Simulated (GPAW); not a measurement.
# Cu2HgGeS4 (I-42m): the Cu K absorption edge, part 2 of 2

What does one-electron theory with a core hole give for the Cu K edge of Cu2HgGeS4 (I-42m)?

GPAW 26.7.0; X-ray absorption from dipole matrix elements to empty bands, plane-wave PAW LDA.

So far. Step 2 (The field without a hole): The mesh shows no gap, so the system is treated as a metal and the core electron is put at the Fermi level (neutral cell).

## 4. Spectrum with XCH, Cu atom 3

The holes are 5.5 Å apart. In GPAW the data set carries the hole's charge, so charge=0 means a charged cell and charge=-1 a neutral one. The excited electron is kept in the cell, where it fills the lowest empty states and screens the hole. After the field has converged, empty bands are computed with the density fixed and the dipole matrix elements are summed.

The absorber has 4 S at 2.31 Å (tetrahedral, site symmetry -4).

File xas.py:

```python
import numpy as np
from ase import Atoms
from ase.parallel import parprint, paropen
from gpaw import GPAW, PW, FermiDirac, Mixer, MixerDif, setup_paths
from gpaw.test import gen
setup_paths.insert(0, '.')
gen('Cu', name='fch1s', xcname='LDA', corehole=(1, 0, 1), write_xml=True)
from gpaw.mpi import world
world.barrier()

atoms = Atoms('HgGeCu2S4',
    cell=[[-5.4873, 0, 0],
     [0, 5.4873, 0],
     [2.74365, -2.74365, -5.27115]],
    scaled_positions=[[0, 0, 0],
     [0.5, 0.5, 0],
     [0.25, 0.75, 0.5],
     [0.75, 0.25, 0.5],
     [0.4, 0.4, 0.2642],
     [0.1358, 0.6, 0.7358],
     [0.8642, 0.8642, 0.2642],
     [0.6, 0.1358, 0.7358]],
    pbc=True)
atoms.calc = calc = GPAW(legacy_gpaw=True, mode=PW(430, force_complex_dtype=True), xc='LDA', setups={2: 'fch1s'},
    kpts={'size': (5, 5, 5), 'gamma': True}, occupations=FermiDirac(0.1),
    charge=-1, mixer=Mixer(0.1, 5, 50), maxiter=150,
    convergence={'density': 0.0001, 'eigenstates': 1e-6}, txt='scf.txt')
energy = atoms.get_potential_energy() + calc.get_reference_energy()
ef = calc.get_fermi_level()
out = dict(energy=energy, fermi=ef, forces=atoms.get_forces().tolist())
parprint(f'all-electron energy {energy:.4f} eV, Fermi level {ef:.4f} eV')
ev = np.array([[calc.get_eigenvalues(k, s) for k in range(len(calc.get_ibz_k_points()))] for s in range(calc.get_number_of_spins())])
out['homo'], out['lumo'], out['counts'] = ev[ev < ef].max(), ev[ev > ef].min(), sorted(set((ev < ef).sum((0, 2)).tolist()))
out['filled'] = (ev[:, 0] < ef).sum(1).tolist()

from ase.units import Ha
from gpaw.xas import dipole_matrix_elements
nb = int(calc.get_number_of_electrons() / 2) + 97
top, nb = nb, nb + 8 + nb // 12
nscf = calc.fixed_density(kpts={'size': (5, 5, 5), 'gamma': True}, nbands=nb,
    convergence={'bands': top, 'eigenstates': 5e-3}, maxiter=60, txt='nscf.txt')
cell = atoms.cell.array
ops = [cell.T @ U.T @ np.linalg.inv(cell.T) for U in nscf.wfs.kd.symmetry.op_scc]
E = np.arange(-6, 34, 0.1)
fwhm = np.interp(E, [4, 25], [1.55, 3.5])
Y, X, zero, highest = 0, 0, 1e9, 1e9
for spin in range(nscf.get_number_of_spins()):
    wfs = nscf.wfs
    mine = wfs.bd.get_slice()  # this rank's bands
    A = dipole_matrix_elements(wfs.setups[2])
    eps = np.zeros((wfs.kd.nibzkpts, nb))
    d = np.zeros((3, A.shape[1], wfs.kd.nibzkpts, nb), complex)
    for kpt in wfs.kpt_u:
        if kpt.s == spin and 2 in kpt.P_ani:
            eps[kpt.k, mine] = kpt.eps_n * Ha
            d[:, :, kpt.k, mine] = (kpt.weight * wfs.nspins / 2) ** 0.5 * np.inner(A, kpt.P_ani[2])
    world.sum(eps)
    world.sum(d)
    T = np.einsum('amkn,bmkn->abkn', d, d.conj()).real
    T = sum(np.einsum('ai,ijkn,bj->abkn', R, T, R) for R in ops) / len(ops)
    empty = eps > ef
    zero, highest = min(zero, eps[empty].min()), min(highest, eps[:, top - 1].min())
    lines = [(eps, T, empty)] if spin == 0 else lines + [(eps, T, empty)]
for eps, T, empty in lines:
    f = np.einsum('aakn->akn', T).reshape(3, -1)
    x = eps.ravel() - zero
    w = np.interp(x, E, fwhm) / 2.35482
    g = np.exp(-0.5 * ((E[:, None] - x) / w) ** 2) / (w * (2 * np.pi) ** 0.5)
    Y = Y + (f * empty.ravel()) @ g.T
    X = X + (f * ~empty.ravel()) @ g.T
out.update(E=E.round(2).tolist(), xas=Y.tolist(), xes=X.tolist(), zero=zero, valid=highest - zero, nk=len(eps), nb=nb)
for i in range(0, len(E), 10):
    parprint(f'{E[i]:7.2f}', *(f'{v:10.3e}' for v in Y[:, i]))
import json
with paropen('out.json', 'w') as f:
    json.dump(out, f)
```

Launch:

```
$ OMP_NUM_THREADS=1 mpirun -n 4 gpaw python xas.py
```

Numbers of over 12 decimals in the logs are rounded to 6 here.

The log of the run:

```text
Input parameters:
  charge: -1
  convergence: {density: 0.0001,
                eigenstates: 1e-06}
  kpts: {gamma: True,
         size: (5, 5, 5)}
  maxiter: 150
  mixer: {backend: pulay,
          beta: 0.1,
          method: separate,
          nmaxold: 5,
          weight: 50}
  mode: {ecut: 430.0,
         force_complex_dtype: True,
         name: pw}
  occupations: {fixmagmom: False,
                name: fermi-dirac,
                width: 0.1}
  setups: {2: fch1s}

Initialize ...

[... PAW data sets ...]

Reference energy: -714084.411917  # eV

Spin-paired calculation

[... convergence settings ...]
Symmetries present (total): 4
  [... symmetry matrices ...]

125 k-points: 5 x 5 x 5 Monkhorst-Pack grid
21 k-points in the irreducible part of the Brillouin zone
       k-points in crystal coordinates                weights
   0:     0.00000000    0.00000000    0.00000000          1/125
   1:     0.00000000    0.00000000    0.20000000          2/125
   2:     0.00000000    0.00000000    0.40000000          2/125
   3:     0.20000000    0.00000000    0.00000000          8/125
   4:     0.20000000    0.00000000    0.20000000          8/125
   5:     0.20000000    0.00000000    0.40000000          4/125
   6:     0.20000000    0.20000000   -0.20000000          4/125
   7:     0.20000000    0.20000000    0.00000000          8/125
   8:     0.20000000    0.20000000    0.40000000          8/125
   9:     0.40000000   -0.20000000    0.00000000          8/125
          ...
  20:     0.40000000    0.40000000    0.40000000          8/125

Wave functions: Plane wave expansion
  Cutoff energy: 430.000 eV
  Number of coefficients (min, max): 3197, 3232
  Pulay-stress correction: 0.000000 eV/Ang^3 (de/decut=0.000000)
  Using FFTW library
  Wavefunction extrapolation:
    Improved wavefunction reuse through dual PAW basis

Occupation numbers: Fermi-Dirac:
  width: 0.1000  # eV

Eigensolver
   Davidson(niter=2)

Densities:
  Coarse grid: 32*32*32 grid
  Fine grid: 64*64*64 grid
  Total Charge: 0.000000

Density mixing:
  Method: separate
  Backend: pulay
  Linear mixing parameter: 0.1
  old densities: 5
  Width of damping distribution: 1.1
  Damping of long wavelength oscillations: 50

[... Hamiltonian set-up ...]
Number of atoms: 8
Number of atomic orbitals: 50
Number of bands in calculation: 46
Number of valence electrons: 69
Bands to converge: occupied

... initialized

Initializing position-dependent things.

Density initialized from atomic densities
Creating initial wave functions:
  46 bands from LCAO basis set

             Ge
           S      Hg
               S
                    Cu

           Cu
                      S
              S

Atomic positions and initial magnetic moments

Positions:
   0 Hg     0.000000    0.000000    0.000000    ( 0.0000,  0.0000,  0.0000)
   1 Ge    -2.743650    2.743650    0.000000    ( 0.0000,  0.0000,  0.0000)
   2 Cu     0.000000    2.743650   -2.635575    ( 0.0000,  0.0000,  0.0000)
   3 Cu    -2.743650    0.000000   -2.635575    ( 0.0000,  0.0000,  0.0000)
   4 S     -1.470048    1.470048   -1.392638    ( 0.0000,  0.0000,  0.0000)
   5 S      1.273602    1.273602   -3.878512    ( 0.0000,  0.0000,  0.0000)
   6 S     -4.017252    4.017252   -1.392638    ( 0.0000,  0.0000,  0.0000)
   7 S     -1.273602   -1.273602   -3.878512    ( 0.0000,  0.0000,  0.0000)

Unit cell:
           periodic     x           y           z      points  spacing
  1. axis:    yes   -5.487300    0.000000    0.000000    32     0.1521
  2. axis:    yes    0.000000    5.487300    0.000000    32     0.1521
  3. axis:    yes    2.743650   -2.743650   -5.271150    32     0.1647

  Lengths:   5.487300   5.487300   6.545247
  Angles:  114.782959 114.782959  90.000000

Effective grid spacing dv^(1/3) = 0.1692

iter:   1   -48.324736
iter:   2   -46.100364   -0.85  -1.17
iter:   3   -45.070022   -1.60  -1.26
iter:   4   -44.554924   -1.53  -1.38
iter:   5   -44.515123   -2.29  -1.66
iter:   6   -44.511958   -2.77  -1.99
iter:   7   -44.493810c  -3.04  -2.35
iter:   8   -44.491767c  -3.29  -2.49
iter:   9   -44.490566c  -4.20  -2.92
iter:  10   -44.489882c  -4.27  -3.06
iter:  11   -44.489964c  -5.18  -3.22
iter:  12   -44.489857c  -4.94  -3.27
iter:  13   -44.489848c  -5.84  -3.60
iter:  14   -44.489864c  -5.46  -3.77
iter:  15   -44.489839c  -6.57c -4.00
iter:  16   -44.489834c  -7.13c -4.31c

Converged after 16 iterations.

Dipole moment: (0.311919, 0.311919, 0.000000) |e|*Ang

Energy contributions relative to reference atoms: (reference = -714084.411917)

Kinetic:        +73.863497
Potential:      -68.617277
External:        +0.000000
XC:             -47.772861
Entropy (-ST):   -0.080281
Local:           -1.923052
SIC:             +0.000000
--------------------------
Free energy:    -44.529975
Extrapolated:   -44.489834

Showing only first 2 kpts
 Kpt  Band  Eigenvalues  Occupancy
  0    32      5.00310    2.00000
  0    33      5.13435    2.00000
  0    34      5.36551    2.00000
  0    35      7.29856    0.01127

  1    32      4.74766    2.00000
  1    33      4.74766    2.00000
  1    34      6.39599    1.95845
[...]
Fermi level: 6.78129

No gap
No difference between direct/indirect transitions

Forces in eV/Ang:
  0 Hg    0.00000    0.00000    0.00000
  1 Ge   -0.00000    0.00000    0.00000
  2 Cu   -0.00000    0.00000    0.00000
  3 Cu   -0.00000    0.00000    0.00000
  4 S     0.10153   -0.59360   -0.70092
  5 S     0.59360    0.10153    0.70092
  6 S    -0.10153    0.59360   -0.70092
  7 S    -0.59360   -0.10153    0.70092
Scalar-relativistic atomic LDA calculation for Cu (Copper, Z=29)
Core hole in 1s state (1s occupation: 1.0)
600 radial gridpoints.
|------------------------------------------------|
|------------------------------------------------|
[... the atom generator's iteration count ...]

Energy contributions:
-------------------------
Kinetic:    +1336.692400
XC:           -57.131451
Potential:  -2600.779951
-------------------------
Total:      -1321.219003

state      eigenvalue         ekin         rmax
-----------------------------------------------
1s^1.0 :  -337.058981   426.036309        0.034
2s^2.0 :   -41.859242    83.018235        0.193
2p^6.0 :   -37.118937    82.366106        0.153
3s^2.0 :    -4.941495    18.413630        0.596
3p^6.0 :    -3.402187    16.582998        0.594
3d^10.0:    -0.747943    11.230631        0.562
4s^1.0 :    -0.517664     1.791433        2.006
4p^0.0 :    -0.294182     1.077284        2.520
-----------------------------------------------
(units: Bohr and Hartree)

Generating PAW setup
Kinetic energy of the core from tauc = 1233.538363194992
Cutoffs:
rc(s)=2.200
rc(p)=2.200
rc(d)=2.000
rc(vbar)=1.800
rc(comp)=2.000
rc(nct)=2.200

Kinetic energy of the core states: 1222.594660
Charge: 1.0
Core electrons: 17.0
Valence electrons: 11.0
Pseudo-core charge: 0.267927
Shape function alpha=2.500
Pseudo-electron charge 3.306954
state    eigenvalue         norm
--------------------------------
4s(1) :    -0.517664     1.110086
*s    :     0.482336
4p(0) :    -0.294182     1.012069
*p    :     0.705818
3d(10):    -0.747943     0.192894
*d    :     0.252057
--------------------------------

Diagonalizing with gridspacing h=0.050

state   all-electron     PAW
-------------------------------
4s:      -0.517664    -0.517809
4p:      -0.294182    -0.294289
3d:      -0.747943    -0.748405
*f:                   -0.018700
-------------------------------
<dir> UserWarning: Initial realspace grid (27,27,32) inconsistent with symmetries.
  warnings.warn(
<dir> UserWarning: Initial realspace grid (27,27,32) inconsistent with symmetries.
  warnings.warn(
<dir> UserWarning: Using symmetrized grid: (32,32,32).

  warnings.warn('Using symmetrized grid: ({},{},{}).\n'.format(*N_c))
<dir> UserWarning: Using symmetrized grid: (32,32,32).

  warnings.warn('Using symmetrized grid: ({},{},{}).\n'.format(*N_c))
<dir> UserWarning: Initial realspace grid (27,27,32) inconsistent with symmetries.
  warnings.warn(
<dir> UserWarning: Using symmetrized grid: (32,32,32).

  warnings.warn('Using symmetrized grid: ({},{},{}).\n'.format(*N_c))
<dir> UserWarning: Initial realspace grid (27,27,32) inconsistent with symmetries.
  warnings.warn(
<dir> UserWarning: Using symmetrized grid: (32,32,32).

  warnings.warn('Using symmetrized grid: ({},{},{}).\n'.format(*N_c))
all-electron energy -714128.9018 eV, Fermi level 6.7813 eV
[...]
31.00  1.760e-07  1.760e-07  1.786e-07
  32.00  1.576e-07  1.576e-07  1.589e-07
  33.00  1.495e-07  1.495e-07  1.464e-07
```

Wall time 44 s (4 MPI ranks of Intel Xeon Platinum 8488C (Sapphire Rapids), shared host); peak memory 0.37 GiB; 2.9 min of CPU time.

The Cu K spectrum, Cu atom 3, excited-electron core hole (neutral cell) (energy from the lowest empty level; intensity scaled to a mean of 1 over the first 20 eV; polarised curves are means over the symmetry-equivalent atoms):

```csv
E (eV),isotropic,ε ⊥ c,ε ∥ c
-2.0,0.00,0.00,0.00
-0.5,0.03,0.04,0.01
1.0,0.29,0.33,0.21
2.5,0.62,0.50,0.86
4.0,1.18,1.05,1.44
5.5,1.38,1.44,1.27
7.0,1.00,1.09,0.81
8.5,0.98,1.01,0.91
10.0,0.93,0.91,0.96
11.5,1.12,1.10,1.17
13.0,1.10,1.08,1.14
14.5,1.12,1.12,1.11
16.0,1.18,1.17,1.20
17.5,1.17,1.16,1.19
19.0,1.04,1.04,1.05
20.5,0.94,0.97,0.89
22.0,0.93,0.99,0.81
23.5,0.91,0.94,0.84
25.0,0.95,0.95,0.95
26.5,1.08,1.06,1.11
28.0,1.18,1.17,1.20
29.5,1.15,1.14,1.16
```

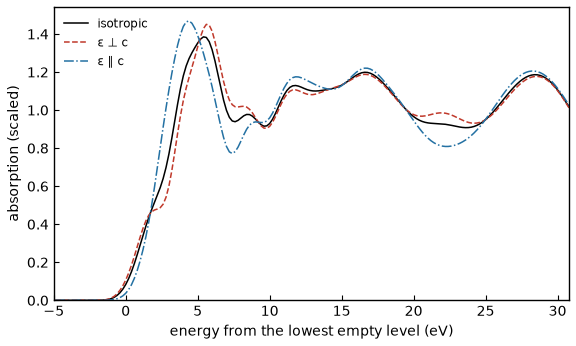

The Cu K edge, Cu atom 3, excited-electron core hole (neutral cell): main maxima at 5.4, 16.6 and 28.4 eV.

Main maxima below 30 eV (height): 5.4 eV (1.39), 8.4 eV (0.98), 11.8 eV (1.13), 16.6 eV (1.20) and 28.4 eV (1.19). A K edge sees empty p states on the absorber.

The total-energy difference is 8991.76 eV. One term is added: -29.79 eV, since the hole is spin-paired here and a spin-polarised one costs that much less in the free atom (computed apart). The photon energy is then 8961.97 eV. The tabulated edge of the element is 8979 eV. The functional leaves an error in such absolute values: in the free atom LDA prices this hole 18.3 eV below PBE (computed apart), and PBE is itself good to a few eV.

## 5. Cell without a hole, the energy reference

The cutoff changes for the next run, so it gets a reference energy of its own.

File scf.py:

```python
import numpy as np
from ase import Atoms
from ase.parallel import parprint, paropen
from gpaw import GPAW, PW, FermiDirac, Mixer, MixerDif, setup_paths
from gpaw.test import gen
setup_paths.insert(0, '.')
gen('Cu', name='nch1s', xcname='LDA', corehole=(1, 0, 0), write_xml=True)
from gpaw.mpi import world
world.barrier()

atoms = Atoms('HgGeCu2S4',
    cell=[[-5.4873, 0, 0],
     [0, 5.4873, 0],
     [2.74365, -2.74365, -5.27115]],
    scaled_positions=[[0, 0, 0],
     [0.5, 0.5, 0],
     [0.25, 0.75, 0.5],
     [0.75, 0.25, 0.5],
     [0.4, 0.4, 0.2642],
     [0.1358, 0.6, 0.7358],
     [0.8642, 0.8642, 0.2642],
     [0.6, 0.1358, 0.7358]],
    pbc=True)
atoms.calc = calc = GPAW(legacy_gpaw=True, mode=PW(300, force_complex_dtype=True), xc='LDA', setups={2: 'nch1s'},
    kpts={'size': (5, 5, 5), 'gamma': True}, occupations=FermiDirac(0.1),
    charge=0, mixer=Mixer(0.1, 5, 50), maxiter=150,
    convergence={'density': 0.0001, 'eigenstates': 1e-6}, txt='scf.txt')
energy = atoms.get_potential_energy() + calc.get_reference_energy()
ef = calc.get_fermi_level()
out = dict(energy=energy, fermi=ef, forces=atoms.get_forces().tolist())
parprint(f'all-electron energy {energy:.4f} eV, Fermi level {ef:.4f} eV')
ev = np.array([[calc.get_eigenvalues(k, s) for k in range(len(calc.get_ibz_k_points()))] for s in range(calc.get_number_of_spins())])
out['homo'], out['lumo'], out['counts'] = ev[ev < ef].max(), ev[ev > ef].min(), sorted(set((ev < ef).sum((0, 2)).tolist()))
out['filled'] = (ev[:, 0] < ef).sum(1).tolist()
import json
with paropen('out.json', 'w') as f:
    json.dump(out, f)
```

Launch:

```
$ OMP_NUM_THREADS=1 mpirun -n 4 gpaw python scf.py
```

The log of the run:

```text
Input parameters:
  convergence: {density: 0.0001,
                eigenstates: 1e-06}
  kpts: {gamma: True,
         size: (5, 5, 5)}
  maxiter: 150
  mixer: {backend: pulay,
          beta: 0.1,
          method: separate,
          nmaxold: 5,
          weight: 50}
  mode: {ecut: 300.0,
         force_complex_dtype: True,
         name: pw}
  occupations: {fixmagmom: False,
                name: fermi-dirac,
[...]
<dir> UserWarning: Initial realspace grid (24,24,27) inconsistent with symmetries.
  warnings.warn(
<dir> UserWarning: Using symmetrized grid: (27,27,27).

  warnings.warn('Using symmetrized grid: ({},{},{}).\n'.format(*N_c))
<dir> UserWarning: Initial realspace grid (24,24,27) inconsistent with symmetries.
  warnings.warn(
<dir> UserWarning: Using symmetrized grid: (27,27,27).

  warnings.warn('Using symmetrized grid: ({},{},{}).\n'.format(*N_c))
all-electron energy -723119.4517 eV, Fermi level 5.5815 eV
[key lines of the parts left out:]
Converged after 16 iterations.
Dipole moment: (-0.000000, -0.000000, 0.000000) |e|*Ang
Free energy:    -36.147340
Fermi level: 5.58149
```

Wall time 18 s (4 MPI ranks); peak memory 0.22 GiB.

Reference energy: -723119.452 eV with the cores included.

## 6. Spectrum with XCH, Cu atom 3

A test of how far the result depends on this setting.

Changed against the first core-hole run: cutoff (eV) to 300.

xas.py: that of step 4 with these lines changed.

```diff
@@ -23,3 +23,3 @@
     pbc=True)
-atoms.calc = calc = GPAW(legacy_gpaw=True, mode=PW(430, force_complex_dtype=True), xc='LDA', setups={2: 'fch1s'},
+atoms.calc = calc = GPAW(legacy_gpaw=True, mode=PW(300, force_complex_dtype=True), xc='LDA', setups={2: 'fch1s'},
     kpts={'size': (5, 5, 5), 'gamma': True}, occupations=FermiDirac(0.1),
```

Launch:

```
$ OMP_NUM_THREADS=1 mpirun -n 4 gpaw python xas.py
```

The log of the run:

```text
Input parameters:
  charge: -1
  convergence: {density: 0.0001,
                eigenstates: 1e-06}
  kpts: {gamma: True,
         size: (5, 5, 5)}
  maxiter: 150
  mixer: {backend: pulay,
          beta: 0.1,
          method: separate,
          nmaxold: 5,
          weight: 50}
  mode: {ecut: 300.0,
         force_complex_dtype: True,
         name: pw}
  occupations: {fixmagmom: False,
[...]
warnings.warn('Using symmetrized grid: ({},{},{}).\n'.format(*N_c))
<dir> UserWarning: Initial realspace grid (24,24,27) inconsistent with symmetries.
  warnings.warn(
<dir> UserWarning: Using symmetrized grid: (27,27,27).

  warnings.warn('Using symmetrized grid: ({},{},{}).\n'.format(*N_c))
all-electron energy -714127.6918 eV, Fermi level 6.7838 eV
[...]
32.00  1.579e-07  1.579e-07  1.593e-07
  33.00  1.496e-07  1.496e-07  1.468e-07
[key lines of the parts left out:]
Converged after 15 iterations.
Dipole moment: (0.309898, 0.309898, 0.000000) |e|*Ang
Free energy:    -43.320013
Fermi level: 6.78377
```

The job ended after 37 s (4 MPI ranks; peak memory 0.29 GiB; 2.5 min of CPU time).

| E (eV) | first run | this run |
| --- | --- | --- |
| -2.0 | 0.00 | 0.00 |
| -1.0 | 0.01 | 0.01 |
| 0.0 | 0.08 | 0.08 |
| 1.0 | 0.29 | 0.29 |
| 2.0 | 0.52 | 0.52 |
| 3.0 | 0.77 | 0.77 |
| 4.0 | 1.18 | 1.18 |
| 5.0 | 1.35 | 1.36 |
| 6.0 | 1.32 | 1.32 |
| 7.0 | 1.00 | 1.00 |
| 8.0 | 0.96 | 0.96 |
| 9.0 | 0.95 | 0.95 |
| 10.0 | 0.93 | 0.93 |
| 11.0 | 1.08 | 1.08 |
| 12.0 | 1.13 | 1.13 |
| 13.0 | 1.10 | 1.10 |
| 14.0 | 1.11 | 1.11 |
| 15.0 | 1.13 | 1.13 |
| 16.0 | 1.18 | 1.18 |
| 17.0 | 1.19 | 1.19 |
| 18.0 | 1.13 | 1.13 |
| 19.0 | 1.04 | 1.04 |
| 20.0 | 0.97 | 0.96 |
| 21.0 | 0.93 | 0.93 |
| 22.0 | 0.93 | 0.92 |
| 23.0 | 0.91 | 0.91 |
| 24.0 | 0.91 | 0.91 |
| 25.0 | 0.95 | 0.95 |
| 26.0 | 1.03 | 1.03 |
| 27.0 | 1.12 | 1.12 |
| 28.0 | 1.18 | 1.18 |
| 29.0 | 1.18 | 1.17 |
| 30.0 | 1.11 | 1.11 |

The scaled spectrum changes by 0 % r.m.s. The highest intensity below 24 eV stays at 5.4 eV.

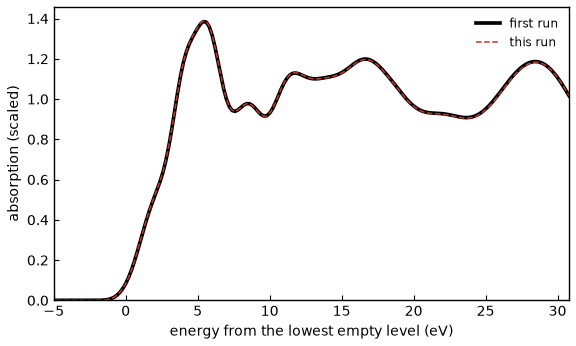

The effect of the change (cutoff (eV) to 300).

The photon energy of the zero moves by +0.00 eV.

## 7. What came out

| Item | Value |
| --- | --- |
| absorber and edge | Cu K, atom 3 of the ground-state input (counted from 1) |
| surroundings | 4 S at 2.31 Å (tetrahedral, site symmetry -4) |
| highest intensity below 24 eV | 5.4 eV above the zero, height 1.39 |
| photon energy of the zero, with the added terms | 8962.0 eV (raw 8991.8 eV; LDA puts this hole about 18 eV below PBE, itself good to a few eV) |

The Cu K edge of atom 3, with 4 S at 2.31 Å (tetrahedral, site symmetry -4), has its highest intensity of the first 24 eV at 5.4 eV above the zero, near 8967 eV in photon energy (LDA puts this hole about 18 eV below PBE, itself good to a few eV), 1.4 times the mean level of the first 20 eV (Gaussian full width 1.55 eV up to 4 eV, rising linearly to 3.5 eV at 25 eV). Changing the cutoff (eV) to 300 alters the shape by 0 % r.m.s., so this setting is converged. At the Cu K edge of atom 3 polarisation matters most near 3.2 eV, where the curves differ by 0.5 on this scale. 1 further run of this session is left out of this account as redundant. The script folds with a Gaussian, whereas the core hole's own line is a Lorentzian, so the onset is too steep and the first peak too high. The unit cell's mesh shows no gap over 0.35 eV. That is right for a metallic compound; for a small-gap or correlated insulator it would be the fault of the functional or of the assumed magnetic order, and the hole would be screened too well. The holes are only 5.5 Å apart, so the shape is probably not converged with cell size; no larger cell was run here. The structure is a published determination, not relaxed.

[Banner, clock and machine lines of the logs are left out without a mark of their own.]

[Logs are printed without paths, hosts, clocks, repeated set-up lines and the standing remarks that a program may print on its own settings, such as how far it seeks lower states.]

[Hosts, paths, dates, database ids (printed as entryN), source tags and the programs' standing remarks are cut or masked in the printed files.]

[Lists of maxima count a maximum above −3 eV only where it reaches 4 % of the highest in the window and stands out from its surroundings by 2 % of it (1.5 % where it reaches 55 %); shoulders and weaker maxima are passed over, and of the rest the first, up to two pre-edge ones and the few strongest are named.]
